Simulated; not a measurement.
# CoH: biaxial against axial strain, part 2 of 2

This session takes CoH and sets out to map the energy over biaxial and axial strain.

DFT PBE, scalar-relativistic, plane waves, PAW. The steps go on from the part before.

### 10 Point p = 0.050, q = -0.050

input.yaml reads:

```yaml
crystal:
  lattice:
    - [0.0, 1.9351097955, 1.7508136245]
    - [1.9351097955, 0.0, 1.7508136245]
    - [1.9351097955, 1.9351097955, 0.0]
  atoms:
    - { symbol: Co, position: [0.0, 0.0, 0.0], spin: 1.3 }
    - { symbol: H, position: [0.5, 0.5, 0.5] }
basis:
  ecutwfc: 420
kpoints:
  mp_grid: { grid: [22, 22, 22] }
hamiltonian:
  xc: pbe
scf:
  occupations: { method: gaussian, width: 0.15 }
output:
  forces: true
  stress: true
  eigenvalues: true
  populations: true
magnetization:
  spin_polarized: true
```

The log of the run:

```text
Warning: RAYON_NUM_THREADS=1 ignored (pool sized by the plan → 1); use --threads N
Engine: dft, aarch64-unknown-linux-gnu
Pseudopotentials: kind: paw
Pseudopotential: Co, paw, valence charge 17, recommended cutoff 420 eV (normal), Co.paw
Pseudopotential: H, paw, valence charge 1, recommended cutoff 420 eV (normal), H.paw
Functional definition: PBE
  parameter kappa = 0.804
  parameter beta = 0.06672455060314922
  exchange = pbe_x(kappa = kappa, mu = beta*pi^2/3)
  correlation = pbe_c(beta = beta)
Crystal: 2 atoms, lattice volume = 13.112 Å³
Basis set: ecut = 420 eV, 273 PW (Γ), exchange–correlation on 36×36×40 points (8 copies of the dense FFT grid, shifted against one another)
Bands: 14, of which v1, the nominal top of the filled ones, is band 9 counted from 1 (8 counted from 0)
Symmetry: 16 space group operations
Space group: I4/mmm (ITA 139), of the structure as read, at distance tolerance 2.4e-5 Å
Magnetic group: BNS 139.531 (UNI 1191), of the structure as read, at distance tolerance 2.4e-5 Å
k-points: 834 of 10648
Non-local potential: Co, projectors of the file, l = 0: 3, l = 1: 2, l = 2: 3, l = 3: 1
Non-local potential: H, projectors of the file, l = 0: 2, l = 1: 1
PAW form: soft (Blöchl's): semilocal exchange-correlation on the pseudo side does not see the compensation charge
PAW one-centre angular grid: Co, 590 points (default); XC on 64 Gauss nodes
PAW one-centre angular grid: H, 110 points (default); XC on 64 Gauss nodes
Initial density: superposition of atomic densities (chi_scale 0.1, normalization cell)
Starting moments: Σ|m| = 1.3 μB on 1 of 2 sites
Initial wavefunctions: pseudopotential atomic-orbital guess
Functional: x = pbe(κ = 0.804, μ = 0.2195149727645171), c = pbe(β = 0.06672455060314922)
SCF iter   1: F=—  HF=-5141.124990 eV  |F-HF|=—  |Δ(HF+E_count)|=         —  Δρ=1.13e-1 (↑2.03e-2 ↓1.13e-1)  dr2=1.29e0  dr2_m=3.43e-1  M=1.442 μB ∫|m|=1.535 μB  β_m=0.30  ethr=3.10e-3  ⟨swp⟩=4.3  Hψ=106777  notcnv=0
Mixer restart at iter 1: flushing history
preconditioner: auto → none  [metal: Δε(μ)=0.002 eV  Ē_g=12.564 eV  σ=0.150 eV  W_gap=0.01  n_scr=0 (ndim 8)  ℏωp=32.4 eV  f_vac=0.000  D(μ)=1.24/eV (n_scr^D=14)]
SCF iter   2: F=—  HF=-5140.716001 eV  |F-HF|=—  |Δ(HF+E_count)|=   4.09e-1  Δρ=6.26e-2 (↑6.26e-2 ↓1.58e-2)  dr2=2.01e-1  dr2_m=1.58e-1  M=1.405 μB ∫|m|=1.508 μB  β_m=0.29  ethr=3.10e-3  ⟨swp⟩=2.8  Hψ=57161  notcnv=0  defer=617
SCF iter   3: F=—  HF=-5141.183818 eV  |F-HF|=—  |Δ(HF+E_count)|=   4.68e-1  Δρ=2.96e-2 (↑2.96e-2 ↓1.85e-2)  dr2=2.34e-2  dr2_m=6.37e-2  M=1.373 μB ∫|m|=1.483 μB  β_m=0.48  ethr=1.12e-3  ⟨swp⟩=2.5  Hψ=48995  notcnv=0  defer=593
SCF iter   4: F=—  HF=-5141.795274 eV  |F-HF|=—  |Δ(HF+E_count)|=   6.11e-1  Δρ=1.41e-2 (↑7.48e-3 ↓1.41e-2)  dr2=4.03e-2  dr2_m=2.85e-3  M=1.285 μB ∫|m|=1.411 μB  β_m=0.74  ethr=1.30e-4  ⟨swp⟩=2.0  Hψ=49207  notcnv=0  defer=586
SCF iter   5: F=—  HF=-5141.893016 eV  |F-HF|=—  |Δ(HF+E_count)|=   9.77e-2  Δρ=9.31e-3 (↑4.66e-3 ↓9.31e-3)  dr2=1.59e-2  dr2_m=9.19e-4  M=1.245 μB ∫|m|=1.376 μB  β_m=0.87  ethr=1.30e-4  ⟨swp⟩=2.0  Hψ=38140  notcnv=0  defer=581
SCF iter   6: F=—  HF=-5141.904646 eV  |F-HF|=—  |Δ(HF+E_count)|=   1.16e-2  Δρ=6.47e-4 (↑6.47e-4 ↓2.69e-4)  dr2=4.85e-5  dr2_m=6.04e-6  M=1.224 μB ∫|m|=1.358 μB  β_m=0.88  ethr=8.84e-5  ⟨swp⟩=2.2  Hψ=41629  notcnv=0  defer=578
SCF iter   7: F=—  HF=-5141.904648 eV  |F-HF|=—  |Δ(HF+E_count)|=   2.14e-6  Δρ=3.29e-4 (↑1.01e-4 ↓3.29e-4)  dr2=8.78e-6  dr2_m=4.65e-6  M=1.224 μB ∫|m|=1.357 μB  β_m=0.93  ethr=2.69e-7  ⟨swp⟩=2.1  Hψ=38523  notcnv=0  defer=576
SCF iter   8: F=—  HF=-5141.904651 eV  |F-HF|=—  |Δ(HF+E_count)|=   3.07e-6  Δρ=3.38e-5 (↑3.38e-5 ↓2.74e-5)  dr2=9.03e-9  dr2_m=1.09e-7  M=1.224 μB ∫|m|=1.356 μB  β_m=0.88  ethr=4.88e-8  ⟨swp⟩=2.1  Hψ=29858  notcnv=0  defer=576
SCF iter   9: F=-5141.904651 eV  HF=-5141.904651 eV  |F-HF|=5.35e-9  |Δ(HF+E_count)|=  3.51e-10  Δρ=1.25e-5 (↑2.29e-6 ↓1.25e-5)  dr2=1.01e-8  dr2_m=6.17e-9  M=1.224 μB ∫|m|=1.356 μB  ethr=5.02e-11  ⟨swp⟩=3.4  Hψ=82703  notcnv=0
SCF 1 converged in 9 iterations: F = -5141.904651 eV  dr2 = 1.01e-8
SCF converged after 9 iterations
Magnetization: 1.2235 μB (9.6118 up, 8.3882 down)
Absolute magnetization: 1.3564 μB (∫|ρ↑−ρ↓|, with the PAW one-centre terms)
Spin contamination: 0.0159 ħ² per cell (⟨S²⟩ above its minimum at these occupations)
Per-site moments (μB) at R_I (Å): [(1.1789662162567796, 0.72221062010625), (-0.01857964359618955, 0.72221062010625)]
Free energy (F): -5141.904651 eV
Harris-Foulkes:  -5141.904651 eV  (|F-HF|=5.35e-9)
Internal energy: -5141.889999 eV  (E = F + TS)
E sigma→0 (E₀):  -5141.897325 eV
Entropy (-TS):   -0.014652 eV (-7.326 meV/atom)
Fermi energy:    16.803291 eV
--- Per-component energies (eV) ---
  E_band       = -269.462930
  E_kinetic    = 466.664715
  E_local      = -3024.810253  (includes V_loc(G=0)·N_el)
  E_nonlocal   = 460.173012
  E_hartree    = 1269.000052
  E_xc         = -167.748494
  E_vxc        = -216.573713  (∫ρ·V_xc dr)
  E_paw        = -1517.921608  (= ΣΔE_a)
  E_vpaw       = -492.908689  (= ΣTr[D̂ρ^β])
  E_aug_tail   = -0.000931  (compensation charges beyond the density's cutoff)
  E_ewald      = -2627.246491
  E_smearing   = -0.014652  (= −TS)
  E_closure    = -0.000000  (closes the sum)
  Σ components = -5141.904651   (vs F -5141.904651, Δ=0.00e0)
--- Forces (eV/Å), atoms counted from 1 ---
  atom   1  Co     0.00000000     0.00000000     0.00000000
  atom   2  H      0.00000000     0.00000000    -0.00000000
  max |Σ_I F_I| component: 7.89e-31 eV/Å
--- Stress (GPa, compression-positive) ---
      -10.403634       0.000000       0.000000
        0.000000     -10.403634       0.000000
        0.000000       0.000000       7.601117
  P = ⅓ Tr σ = -4.4021 GPa (-44.021 kbar)
--- Band table (eV; the first three rows and the last of 1668) ---
  k-point 0 ↑: bands = ["-79.0013", "-42.2380", "-42.2380", "-42.1154", "4.6219", "14.0684", "14.0684", "14.4917", "14.9202", "15.4085", "30.9855", "37.0836", "37.0836", "37.1570"]
  k-point 1 ↑: bands = ["-79.0008", "-42.2402", "-42.2388", "-42.1171", "4.6891", "14.0633", "14.0841", "14.4905", "14.9155", "15.3952", "30.6304", "36.6724", "37.0241", "37.2786"]
  k-point 2 ↑: bands = ["-78.9992", "-42.2469", "-42.2410", "-42.1217", "4.8896", "14.0382", "14.1240", "14.4941", "14.9090", "15.3597", "29.7087", "35.6367", "36.8667", "37.3906"]
  k-point 833 ↓: bands = ["-77.4140", "-40.8742", "-40.7701", "-40.7701", "9.3015", "13.6025", "17.1062", "17.5684", "17.5684", "18.6127", "22.1429", "26.1364", "26.1364", "30.5671"]
--- Löwdin populations: 2 sites ---
  site symbol       q [e]    m [muB]
     0     Co     16.5991     1.2694
     1      H      1.2004    -0.0036
  spilling = 0.011141 (of n_electrons = 18.000000)
Error: SIGTERM received: cancelled ahead of the end of the searches for a lower state and the checks behind the self-consistent cycle: the result that stood is reported, with what was made of it, and may lie above the state on which the run would have ended. A resume of <dir> goes on from the state saved last, or from a result that was left at `state.next`, and makes the searches and checks that nothing else bars: give the resume the same folder of runs
Name the folder of runs with --runs-dir
```

Wall time 49 s (1 thread of an Arm CPU, shared host).

The SCF converged, but the job hit its time limit in the analysis after it, so its record is incomplete and it isn't used below.

### 11 Results of the scan

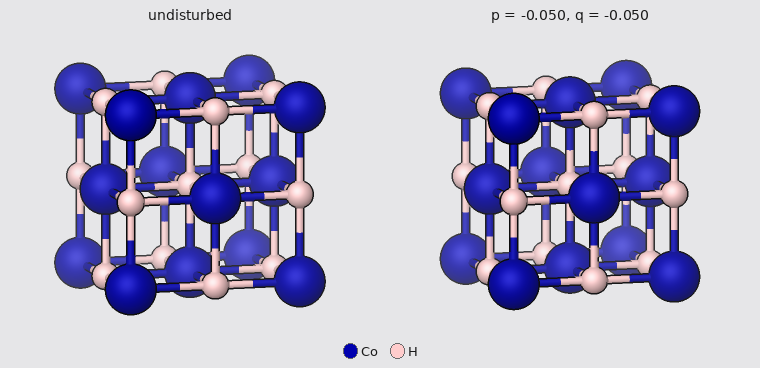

The undisturbed cell and the costliest point of the scan, at one scale, with neighbouring cells.

Energy above the undisturbed cell in meV/atom; points alike by symmetry are filled in, and a dash was not computed:

| p \ q | -0.050 | -0.025 | 0.000 | 0.025 | 0.050 |
| --- | --- | --- | --- | --- | --- |
| -0.050 | 132.9 | – | 71.0 | – | 53.4 |
| -0.025 | – | – | – | – | – |
| 0.000 | 26.3 | – | 0.0 | – | 10.2 |
| 0.025 | – | – | – | – | – |
| 0.050 | – | – | – | – | – |

Pressure in GPa:

| p \ q | -0.050 | -0.025 | 0.000 | 0.025 | 0.050 |
| --- | --- | --- | --- | --- | --- |
| -0.050 | 51.2 | – | 32.3 | – | 19.1 |
| -0.025 | – | – | – | – | – |
| 0.000 | 16.3 | – | 2.9 | – | -6.3 |
| 0.025 | – | – | – | – | – |
| 0.050 | – | – | – | – | – |

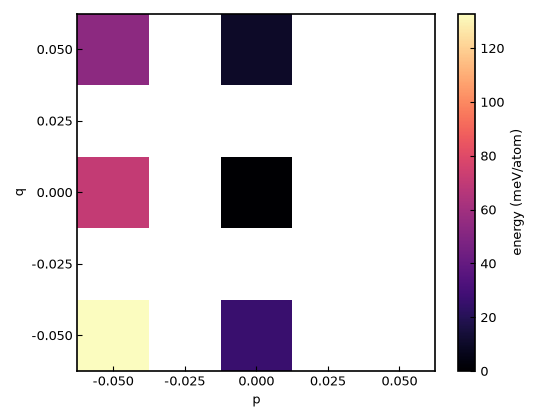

The energy map; blank cells were not computed.

### 12 What came out

What follows sums up all 2 parts.

```
                         quantity                                        value
                    highest point  132.9 meV/atom at (p, q) = (-0.050, -0.050)
lowest point away from the origin              10.2 meV/atom at (0.000, 0.050)
```

What this shows: No computed point lies below the origin.
